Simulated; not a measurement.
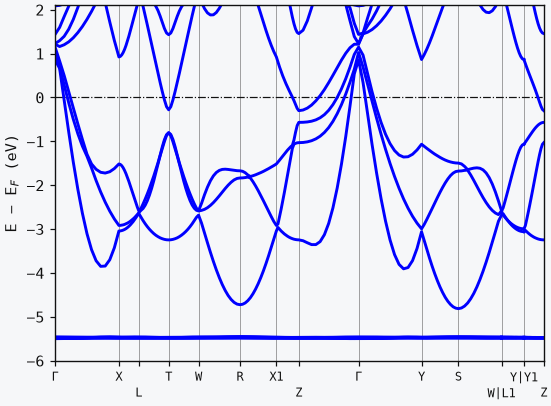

Band structure. Energies are counted from the Fermi level.

Input of the run:

```yaml
crystal:
  lattice:
    - [-0.0620393398, 3.1019669897, 3.1019669897]
    - [3.1019669897, -0.0620393398, 3.1019669897]
    - [3.0399276499, 3.0399276499, 0.0]
  atoms:
    - { symbol: Bi, position: [0.0, 0.0, 0.0] }
    - { symbol: Lu, position: [0.5, 0.5, 0.5] }
hamiltonian:
  xc: pbesol
  pseudopotentials: { kind: paw }
kpoints:
  mp_grid: { grid: [6, 6, 6] }
  band_path:
    path:
      - [[0.0, 0.0, 0.0], [-0.37005, -0.37005, -0.7401], [-0.49, -0.2501, -0.7401], [-0.5, 0.0, -0.5], [-0.25, 0.25, -0.5], [0.0, 0.0, -0.5], [0.37005, 0.37005, -0.2599], [0.5, 0.5, 0.0], [0.0, 0.0, 0.0], [-0.38005, 0.38005, 0.0], [0.0, 0.5, 0.0], [-0.25, 0.25, -0.5]]
      - [[-0.51, 0.2501, -0.2599], [-0.38005, 0.38005, 0.0]]
      - [[0.38005, 0.61995, 0.0], [0.5, 0.5, 0.0]]
    npoints: 14
scf:
  occupations: { method: fermi_dirac, width: 0.05 }
  n_extra_bands: 6
output:
  forces: true
  stress: true
  eigenvalues: true
  fatbands: true
```

System: LuBi, space group Immm (No. 71), 2 atoms in the primitive cell.

Level of theory: PBEsol, built-in PAW, no spin polarisation, no spin-orbit coupling, 6×6×6 k mesh, 420 eV cutoff, Fermi-Dirac smearing of 0.05 eV.

**Is there a gap at the Fermi level?**

A metal: 4 bands cross the Fermi level along this path.

**On which lines of the path do bands cross the Fermi level?**

Bands cross the Fermi level on Γ–X, L–T, T–W, X1–Z, Z–Γ, Γ–Y and Y1–Z, and not on X–L, W–R, R–X1, Y–S, S–W and L1–Y.

Spin-orbit coupling is left out, which matters for Bi and Lu. The PAW data sets were made with another functional. The k mesh is thin for a metal, so its Fermi level is uncertain. The cell is under a strain of −4 % (shear). Semilocal functionals put the filled 4f levels of Lu too high. The cell comes from a database of computed structures, and whether it is the stable form of this composition wasn't checked. In reduced coordinates of the cell that was run, X is (−0.37, −0.37, −0.74), L is (−0.49, −0.25, −0.74), T is (−0.5, 0, −0.5), W is (−0.25, 0.25, −0.5), R is (0, 0, −0.5), X1 is (0.37, 0.37, −0.26), Z is (0.5, 0.5, 0), Y is (−0.38, 0.38, 0), S is (0, 0.5, 0), L1 is (−0.51, 0.25, −0.26) and Y1 is (0.38, 0.62, 0).

The PBEsol band structure behind this (2 atoms in its input) took 3.6 s of wall time on 2 threads of Intel Xeon 6975P-C (Granite Rapids), with a peak memory of 0.45 GiB. Command: `dft run input.yaml --threads 2 --pin off --max-ram 5632MiB --backend cpu --events-out ev --progress --plain --runs-dir out`. The host was shared with other jobs. The program was a development build.
